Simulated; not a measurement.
## Hyperfine shifts in Li2MnF6 from spin-polarised DFT

How far does Mn shift the 7Li and 19F resonances of Li2MnF6 at 330 K?

Main program and level: unnamed code; DFT, PBEsol+U, plane-wave PAW, default files (PAW set soft_2), collinear spin, scalar-relativistic.

## 1. The structure

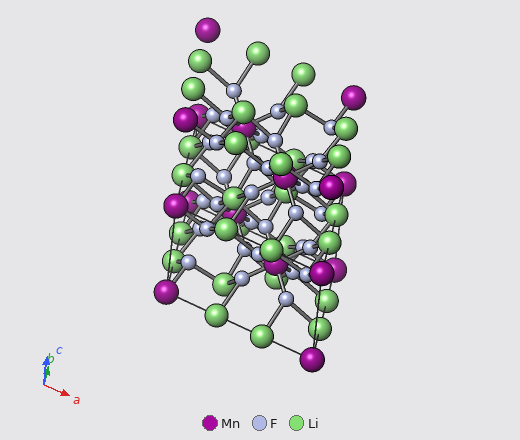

Start, viewed from a free direction; manganese purple, fluorine light blue, lithium green. 1×1×2 cells are drawn. Bonds to atoms that aren't drawn are left out. Some periodic images of atoms are drawn too.

The cell is an entry of the Crystallography Open Database; it need not be the form that is stable at ambient conditions. The atoms were relaxed beforehand at this level of theory at fixed cell, with all moments parallel.

## 2. All moments parallel

With all Mn moments parallel, the spin density at each nucleus is that of the fully magnetised paramagnet. A Hubbard U holds the open shell closer to the ion than the plain functional does, which changes how much spin reaches the ligands.

The input, input.yaml:

```yaml
crystal:
  lattice:
    - [8.42, 0.0, 0.0]
    - [-4.21, 7.2919338999, 0.0]
    - [0.0, 0.0, 4.59]
  atoms:
    - { symbol: Mn, position: [0.6666666667, 0.3333333333, 0.5111901374], spin: 3.0 }
    - { symbol: Mn, position: [0.3333333333, 0.6666666667, 0.4888098626], spin: 3.0 }
    - { symbol: Mn, position: [0.0, 0.0, 0.0], spin: 3.0 }
    - { symbol: F, position: [0.7677467433, 0.5354934865, 0.2804336705] }
    - { symbol: F, position: [0.4645065135, 0.2322532567, 0.2804336705] }
    - { symbol: F, position: [0.7677467433, 0.2322532567, 0.2804336705] }
    - { symbol: F, position: [0.5354934865, 0.7677467433, 0.7195663295] }
    - { symbol: F, position: [0.2322532567, 0.4645065135, 0.7195663295] }
    - { symbol: F, position: [0.2322532567, 0.7677467433, 0.7195663295] }
    - { symbol: F, position: [0.5647599359, 0.1295198717, 0.7478544481] }
    - { symbol: F, position: [0.8704801283, 0.4352400641, 0.7478544481] }
    - { symbol: F, position: [0.5647599359, 0.4352400641, 0.7478544481] }
    - { symbol: F, position: [0.1295198717, 0.5647599359, 0.2521455519] }
    - { symbol: F, position: [0.4352400641, 0.8704801283, 0.2521455519] }
    - { symbol: F, position: [0.4352400641, 0.5647599359, 0.2521455519] }
    - { symbol: F, position: [0.894202476, 0.788404952, 0.7914052468] }
    - { symbol: F, position: [0.211595048, 0.105797524, 0.7914052468] }
    - { symbol: F, position: [0.894202476, 0.105797524, 0.7914052468] }
    - { symbol: F, position: [0.788404952, 0.894202476, 0.2085947532] }
    - { symbol: F, position: [0.105797524, 0.211595048, 0.2085947532] }
    - { symbol: F, position: [0.105797524, 0.894202476, 0.2085947532] }
    - { symbol: Li, position: [0.3446209292, 0.3446209292, 0.0] }
    - { symbol: Li, position: [0.0, 0.6553790708, 0.0] }
    - { symbol: Li, position: [0.6553790708, 0.0, 0.0] }
    - { symbol: Li, position: [0.6553790708, 0.6553790708, 0.0] }
    - { symbol: Li, position: [0.0, 0.3446209292, 0.0] }
    - { symbol: Li, position: [0.3446209292, 0.0, 0.0] }
magnetization:
  spin_polarized: true
kpoints:
  mp_grid: { grid: [3, 3, 5] }
scf:
  lower_state_search: "off"
  occupations: { method: fermi_dirac, width: 0.02 }
hamiltonian:
  xc: pbesol
  hubbard: [{ species: Mn, l: d, u_eff: 3.9 }]
output:
  efg:
    contact_densities: true
    quadrupole_moments_barn: { Mn: 0.33, Li: -0.0401 }
  forces: false
  write_density: true
  write_potential: true
  elf: true
  volumetric_format: npy
```

On the command line:

```
dft run input.yaml --threads 4 --pin off --max-ram 16384MiB --backend cpu --events-out ev --progress --plain --runs-dir out
```

Numbers of over 12 decimals in the logs are rounded to 6 here.

Output:

```text
[a pick of lines, long numbers rounded; other set-up, energy and force rows are left out]
Functional definition: PBEsol
Crystal: 27 atoms, lattice volume = 281.817 Å³
Basis set: ecut = 420 eV, 5469 PW (Γ)
Symmetry: 12 space group operations
Magnetic group: BNS 164.85 (UNI 1315), of the structure as read, at distance tolerance 6.6e-5 Å
k-points: 11 of 45
Functional: x = pbesol(κ = 0.804, μ = 0.123457), c = pbesol(β = 0.046)
SCF iter   1: F=—  HF=-27320.281742 eV  |F-HF|=—  |Δ(HF+E_count)|=         —  Δρ=3.58e-1 (↑1.98e-1 ↓3.58e-1)  dr2=9.03e2  dr2_m=1.99e1  M=2.207 μB ∫|m|=3.012 μB  β_m=0.30  ethr=3.10e-3  ⟨swp⟩=5.2  Hψ=10334  notcnv=0  defer=195
preconditioner: auto → Kerker (q_TF=auto, 2.553 Å⁻¹)  [metal: Δε(μ)=0.003 eV  Ē_g=16.314 eV  σ=0.020 eV  W_gap=0.04  n_scr=68 (ndim 8)  ℏωp=27.4 eV  f_vac=0.032  D(μ)=60.83/eV (n_scr^D=1178)]
SCF iter   2: F=—  HF=-27253.751230 eV  |F-HF|=—  |Δ(HF+E_count)|=    6.65e1  Δρ=1.00e-1 (↑9.40e-2 ↓1.00e-1)  dr2=6.01e1  dr2_m=1.44e0  M=9.000 μB ∫|m|=9.889 μB  β_m=0.30  ethr=3.10e-3  ⟨swp⟩=4.6  Hψ=8289  notcnv=0  defer=372
preconditioner: auto → Resta (q_TF=auto, 2.553 Å⁻¹)  ε∞=3.4  [insulator: Δε(μ)=2.167 eV  Ē_g=17.769 eV  σ=0.020 eV  W_gap=1.00  n_scr=68 (ndim 8)  ℏωp=27.4 eV  f_vac=0.019  D(μ)=0.00/eV (n_scr^D=0)  ε∞_Penn≈3.4]
SCF iter   3: F=—  HF=-27245.241411 eV  |F-HF|=—  |Δ(HF+E_count)|=    8.51e0  Δρ=5.91e-2 (↑4.56e-2 ↓5.91e-2)  dr2=1.63e1  dr2_m=9.30e-1  M=9.000 μB ∫|m|=10.122 μB  β_m=0.30  ethr=3.10e-3  ⟨swp⟩=4.0  Hψ=5695  notcnv=0  defer=528
SCF iter   4: F=—  HF=-27243.927237 eV  |F-HF|=—  |Δ(HF+E_count)|=    1.31e0  Δρ=2.35e-2 (↑2.26e-2 ↓2.35e-2)  dr2=1.96e0  dr2_m=6.64e-1  M=9.000 μB ∫|m|=10.327 μB  β_m=0.36  ethr=3.10e-3  ⟨swp⟩=3.2  Hψ=5537  notcnv=0  defer=528
SCF iter   5: F=—  HF=-27244.842218 eV  |F-HF|=—  |Δ(HF+E_count)|=   9.15e-1  Δρ=1.86e-2 (↑1.22e-2 ↓1.86e-2)  dr2=1.07e0  dr2_m=2.41e-1  M=9.000 μB ∫|m|=10.252 μB  β_m=0.52  ethr=1.04e-3  ⟨swp⟩=2.5  Hψ=4076  notcnv=0  defer=528
SCF iter   6: F=—  HF=-27245.682618 eV  |F-HF|=—  |Δ(HF+E_count)|=   8.40e-1  Δρ=3.71e-3 (↑3.13e-3 ↓3.71e-3)  dr2=1.24e-1  dr2_m=4.07e-3  M=9.000 μB ∫|m|=10.203 μB  β_m=0.62  ethr=5.64e-4  ⟨swp⟩=3.0  Hψ=4647  notcnv=0  defer=528
SCF iter   7: F=—  HF=-27245.684276 eV  |F-HF|=—  |Δ(HF+E_count)|=   1.66e-3  Δρ=2.43e-3 (↑2.43e-3 ↓1.97e-3)  dr2=4.22e-2  dr2_m=1.06e-3  M=9.000 μB ∫|m|=10.167 μB  β_m=0.60  ethr=6.55e-5  ⟨swp⟩=2.7  Hψ=4669  notcnv=0  defer=528
SCF iter   8: F=—  HF=-27245.681849 eV  |F-HF|=—  |Δ(HF+E_count)|=   2.43e-3  Δρ=8.31e-4 (↑6.85e-4 ↓8.31e-4)  dr2=5.63e-3  dr2_m=3.28e-4  M=9.000 μB ∫|m|=10.154 μB  β_m=0.67  ethr=2.24e-5  ⟨swp⟩=2.5  Hψ=3933  notcnv=0  defer=528
SCF iter   9: F=—  HF=-27245.684341 eV  |F-HF|=—  |Δ(HF+E_count)|=   2.49e-3  Δρ=7.91e-4 (↑6.91e-4 ↓7.91e-4)  dr2=5.63e-3  dr2_m=1.18e-4  M=9.000 μB ∫|m|=10.143 μB  β_m=0.64  ethr=2.98e-6  ⟨swp⟩=2.5  Hψ=4522  notcnv=0  defer=528
SCF iter  10: F=—  HF=-27245.684569 eV  |F-HF|=—  |Δ(HF+E_count)|=   2.28e-4  Δρ=2.82e-4 (↑2.80e-4 ↓2.82e-4)  dr2=7.59e-4  dr2_m=3.88e-5  M=9.000 μB ∫|m|=10.134 μB  β_m=0.61  ethr=2.98e-6  ⟨swp⟩=2.5  Hψ=4358  notcnv=0  defer=528
SCF iter  11: F=—  HF=-27245.684702 eV  |F-HF|=—  |Δ(HF+E_count)|=   1.32e-4  Δρ=1.21e-4 (↑1.21e-4 ↓5.81e-5)  dr2=5.62e-5  dr2_m=5.48e-6  M=9.000 μB ∫|m|=10.127 μB  β_m=0.80  ethr=4.02e-7  ⟨swp⟩=2.3  Hψ=4047  notcnv=0  defer=528
SCF iter  12: F=—  HF=-27245.684384 eV  |F-HF|=—  |Δ(HF+E_count)|=   3.18e-4  Δρ=3.56e-5 (↑3.56e-5 ↓2.38e-5)  dr2=6.46e-6  dr2_m=1.50e-7  M=9.000 μB ∫|m|=10.126 μB  β_m=0.76  ethr=2.97e-8  ⟨swp⟩=2.0  Hψ=3398  notcnv=0  defer=528
SCF iter  13: F=—  HF=-27245.684384 eV  |F-HF|=—  |Δ(HF+E_count)|=   2.15e-7  Δρ=1.87e-5 (↑1.21e-5 ↓1.87e-5)  dr2=1.84e-6  dr2_m=4.73e-8  M=9.000 μB ∫|m|=10.125 μB  β_m=0.65  ethr=3.42e-9  ⟨swp⟩=2.2  Hψ=3912  notcnv=0  defer=528
SCF iter  14: F=—  HF=-27245.684384 eV  |F-HF|=—  |Δ(HF+E_count)|=   2.32e-7  Δρ=5.25e-6 (↑5.25e-6 ↓3.14e-6)  dr2=1.45e-7  dr2_m=1.56e-8  M=9.000 μB ∫|m|=10.125 μB  β_m=0.77  ethr=9.76e-10  ⟨swp⟩=2.0  Hψ=3756  notcnv=0  defer=528
SCF iter  15: F=—  HF=-27245.684384 eV  |F-HF|=—  |Δ(HF+E_count)|=   7.93e-8  Δρ=3.83e-6 (↑3.60e-6 ↓3.83e-6)  dr2=1.32e-7  dr2_m=8.75e-10  M=9.000 μB ∫|m|=10.125 μB  β_m=0.69  ethr=5.29e-11  ⟨swp⟩=12.2  Hψ=12454  notcnv=0
SCF iter  16: F=-27245.684384 eV  HF=-27245.684384 eV  |F-HF|=2.20e-8  |Δ(HF+E_count)|=   7.56e-9  Δρ=1.92e-6 (↑1.63e-6 ↓1.92e-6)  dr2=2.80e-8  dr2_m=2.43e-10  M=9.000 μB ∫|m|=10.125 μB  ethr=5.29e-11  ⟨swp⟩=1.0  Hψ=5193  notcnv=0
SCF 1 converged in 16 iterations: F = -27245.684384 eV  dr2 = 2.80e-8
SCF converged after 16 iterations
Magnetization: 9.0000 μB (99.0000 up, 90.0000 down)
Absolute magnetization: 10.1893 μB (∫|ρ↑−ρ↓|, with the PAW one-centre terms)
[...]
atom   8  F  V_zz =   +15.534128   η = 0.1639   by run symmetry: allowed
            electrostatic potential = -734.379511 V   contact ρ = 3109.836118 e/Å³   contact ρ_s (e/Å³): all electrons +0.048988, valence +0.057374
  atom   9  F  V_zz =   +15.534128   η = 0.1639   by run symmetry: allowed
            electrostatic potential = -734.379511 V   contact ρ = 3109.836118 e/Å³   contact ρ_s (e/Å³): all electrons +0.048988, valence +0.057374
  atom  10  F  V_zz =   +14.745290   η = 0.1748   by run symmetry: allowed
            electrostatic potential = -734.324625 V   contact ρ = 3109.257817 e/Å³   contact ρ_s (e/Å³): all electrons +0.024311, valence +0.032448
  atom  11  F  V_zz =   +14.745290   η = 0.1748   by run symmetry: allowed
            electrostatic potential = -734.324625 V   contact ρ = 3109.257817 e/Å³   contact ρ_s (e/Å³): all electrons +0.024311, valence +0.032448
  atom  12  F  V_zz =   +14.745290   η = 0.1748   by run symmetry: allowed
            electrostatic potential = -734.324625 V   contact ρ = 3109.257817 e/Å³   contact ρ_s (e/Å³): all electrons +0.024311, valence +0.032448
  atom  13  F  V_zz =   +14.745290   η = 0.1748   by run symmetry: allowed
            electrostatic potential = -734.324625 V   contact ρ = 3109.257817 e/Å³   contact ρ_s (e/Å³): all electrons +0.024311, valence +0.032448
  atom  14  F  V_zz =   +14.745290   η = 0.1748   by run symmetry: allowed
            electrostatic potential = -734.324625 V   contact ρ = 3109.257817 e/Å³   contact ρ_s (e/Å³): all electrons +0.024311, valence +0.032448
  atom  15  F  V_zz =   +14.745290   η = 0.1748   by run symmetry: allowed
            electrostatic potential = -734.324625 V   contact ρ = 3109.257817 e/Å³   contact ρ_s (e/Å³): all electrons +0.024311, valence +0.032448
  atom  16  F  V_zz =   +12.758401   η = 0.0155   by run symmetry: allowed
            electrostatic potential = -734.229795 V   contact ρ = 3110.086626 e/Å³   contact ρ_s (e/Å³): all electrons +0.071454, valence +0.073397
  atom  17  F  V_zz =   +12.758401   η = 0.0155   by run symmetry: allowed
            electrostatic potential = -734.229795 V   contact ρ = 3110.086626 e/Å³   contact ρ_s (e/Å³): all electrons +0.071454, valence +0.073397
  atom  18  F  V_zz =   +12.758401   η = 0.0155   by run symmetry: allowed
            electrostatic potential = -734.229795 V   contact ρ = 3110.086626 e/Å³   contact ρ_s (e/Å³): all electrons +0.071454, valence +0.073397
  atom  19  F  V_zz =   +12.758401   η = 0.0155   by run symmetry: allowed
            electrostatic potential = -734.229795 V   contact ρ = 3110.086626 e/Å³   contact ρ_s (e/Å³): all electrons +0.071454, valence +0.073397
  atom  20  F  V_zz =   +12.758401   η = 0.0155   by run symmetry: allowed
            electrostatic potential = -734.229795 V   contact ρ = 3110.086626 e/Å³   contact ρ_s (e/Å³): all electrons +0.071454, valence +0.073397
  atom  21  F  V_zz =   +12.758401   η = 0.0155   by run symmetry: allowed
            electrostatic potential = -734.229795 V   contact ρ = 3110.086626 e/Å³   contact ρ_s (e/Å³): all electrons +0.071454, valence +0.073397
  atom  22  Li V_zz =    -0.093138   η = 0.2141   by run symmetry: allowed   C_q = +0.0903 MHz
            electrostatic potential = -166.375712 V   contact ρ = 92.900504 e/Å³   contact ρ_s (e/Å³): all electrons +0.013453, valence +0.013347
  atom  23  Li V_zz =    -0.093138   η = 0.2141   by run symmetry: allowed   C_q = +0.0903 MHz
            electrostatic potential = -166.375712 V   contact ρ = 92.900504 e/Å³   contact ρ_s (e/Å³): all electrons +0.013453, valence +0.013347
  atom  24  Li V_zz =    -0.093138   η = 0.2141   by run symmetry: allowed   C_q = +0.0903 MHz
            electrostatic potential = -166.375712 V   contact ρ = 92.900504 e/Å³   contact ρ_s (e/Å³): all electrons +0.013453, valence +0.013347
  atom  25  Li V_zz =    -0.093138   η = 0.2141   by run symmetry: allowed   C_q = +0.0903 MHz
            electrostatic potential = -166.375712 V   contact ρ = 92.900504 e/Å³   contact ρ_s (e/Å³): all electrons +0.013453, valence +0.013347
  atom  26  Li V_zz =    -0.093138   η = 0.2141   by run symmetry: allowed   C_q = +0.0903 MHz
            electrostatic potential = -166.375712 V   contact ρ = 92.900504 e/Å³   contact ρ_s (e/Å³): all electrons +0.013453, valence +0.013347
  atom  27  Li V_zz =    -0.093138   η = 0.2141   by run symmetry: allowed   C_q = +0.0903 MHz
            electrostatic potential = -166.375712 V   contact ρ = 92.900504 e/Å³   contact ρ_s (e/Å³): all electrons +0.013453, valence +0.013347
--- Band table (eV; the first three rows and the last of 22) ---
  k-point 0 ↑: bands = ["-79.4698", "-79.4698", "-79.3876", "-48.2462", "-48.2462", "-48.2462", "-48.2462", "-48.2398", "-48.2398", "-48.2053", "-48.2053", "-48.1421", "-39.3710", "-39.3590", "-39.3590", "-39.3466", "-39.3466", "-39.3348", "-19.7456", "-19.4766", "-19.3680", "-19.0868", "-19.0868", "-18.9853", "-18.9853", "-18.8737", "-18.8737", "-18.7943", "-18.7708", "-18.7708", "-18.6995", "-18.6995", "-18.6849",  [...]
  k-point 1 ↑: bands = ["-79.4698", "-79.4698", "-79.3876", "-48.2462", "-48.2462", "-48.2462", "-48.2462", "-48.2399", "-48.2399", "-48.2053", "-48.2053", "-48.1421", "-39.3709", "-39.3589", "-39.3589", "-39.3466", "-39.3466", "-39.3348", "-19.7106", "-19.4441", "-19.3232", "-19.0751", "-19.0751", "-18.9886", "-18.9886", "-18.8726", "-18.8726", "-18.8323", "-18.7921", "-18.7921", "-18.7302", "-18.6996", "-18.6996",  [...]
  k-point 2 ↑: bands = ["-79.4698", "-79.4698", "-79.3876", "-48.2462", "-48.2462", "-48.2462", "-48.2462", "-48.2399", "-48.2399", "-48.2053", "-48.2053", "-48.1422", "-39.3709", "-39.3589", "-39.3589", "-39.3466", "-39.3466", "-39.3348", "-19.6470", "-19.3800", "-19.2313", "-19.0482", "-19.0482", "-19.0015", "-19.0015", "-18.9052", "-18.8703", "-18.8703", "-18.8207", "-18.8207", "-18.8178", "-18.7815", "-18.6982",  [...]
  k-point 10 ↓: bands = ["-76.1229", "-76.1229", "-76.0318", "-45.0105", "-45.0105", "-44.9855", "-44.9855", "-44.9715", "-44.9715", "-44.9715", "-44.9715", "-44.7834", "-39.3626", "-39.3626", "-39.3592", "-39.3410", "-39.3375", "-39.3375", "-19.6102", "-19.2925", "-19.2925", "-19.0214", "-19.0214", "-18.9572", "-18.9572", "-18.8511", "-18.8463", "-18.8463", "-18.8208", "-18.7731", "-18.7659", "-18.7659", "-18.6641", [...]
Occupation matrices written to <dir>
[key lines of the parts left out:]
Free energy (F): -27245.684384 eV
Fermi energy:    2.853687 eV
```

It took 31 s on 4 threads of Arm Neoverse V2, shared host; peak memory 1.5 GiB.

The cell holds 9.00 μB on 3 Mn, so S = 1.50. The contact field is B = (2μ₀/3) μB ρ_s, 7.769 T for 1 e/Å³, and A_iso = γB/(2πS) sums over all ions. The valence part leaves out the polarisation of the shells that the files keep in the core (H has none; for Li and Na most or all inner electrons count as valence):

```csv
site,atom,atoms in cell,links to Mn,field (T),valence part (T),A_iso (MHz)
Li,22,6,5 Mn through links of 99° (2) and 133 to 137° (4),0.105,0.104,1.15
F(1),4,6,bonded to 1 Mn at 1.82 Å,0.381,0.446,10.2
F(2),10,6,bonded to 1 Mn at 1.84 Å,0.189,0.252,5.05
F(3),16,6,bonded to 1 Mn at 1.82 Å,0.555,0.570,14.8
```

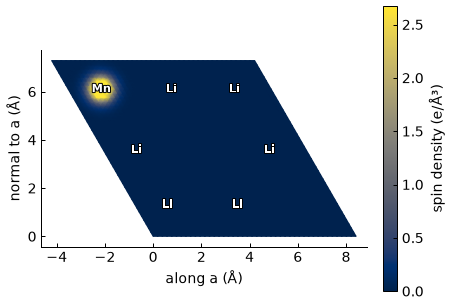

Spin density in the ab plane at fractional z = 0.000, with atoms of Mn and Li within 0.2 Å of it. The map starts off the cell's origin, so that atoms lie inside it.

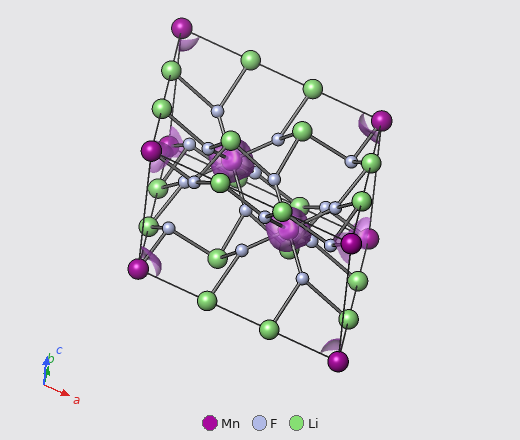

Surface of spin density = 0.4 e/Å³, which holds about 70 % of the integral of its size. Bonds to atoms that aren't drawn are left out.

[end of part 1 of 2]

[Logs are printed without paths, hosts, clocks, repeated set-up lines and the standing remarks that a program may print on its own settings, such as how far it seeks lower states.]

[Hosts, paths, dates, database ids (printed as entryN), source tags and the programs' standing remarks are cut or masked in the printed files.]
